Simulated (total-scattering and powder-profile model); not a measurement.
# Distances between atoms in MoPO₅: the function G(r)

MoPO₅ (space group P4/n, No. 85), a = 6.206 Å and c = 4.214 Å (computed by DFT). G(r) = 4πr(ρ(r) − ρ₀) was simulated for neutrons from the atoms' positions and thermal motion, cut at Q = 40 Å⁻¹ as a measurement would be.

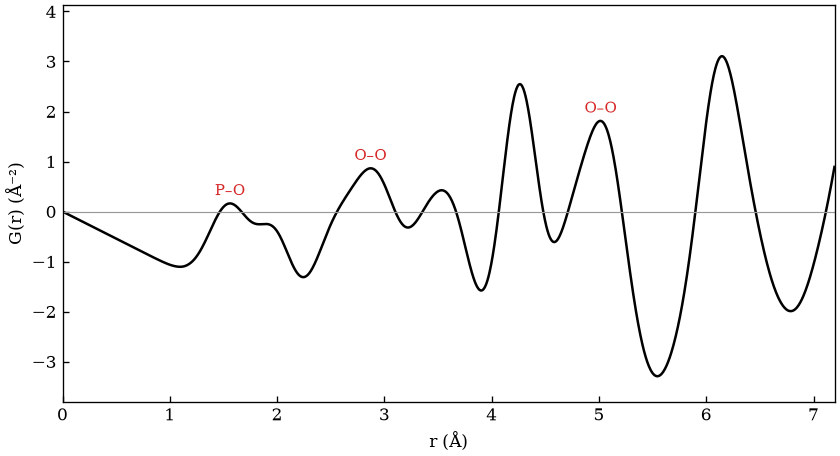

The first peak, at 1.56 Å, comes from P–O pairs: in the structure P has four O neighbours at 1.53 Å. Mo–O pairs at 1.68 Å lie under the same peak or beside it. Next come Mo–O pairs at 1.98 Å. Below the first distance there are no pairs, so G(r) falls along −4πρ₀r, here with ρ₀ = 0.086 atoms/Å³.
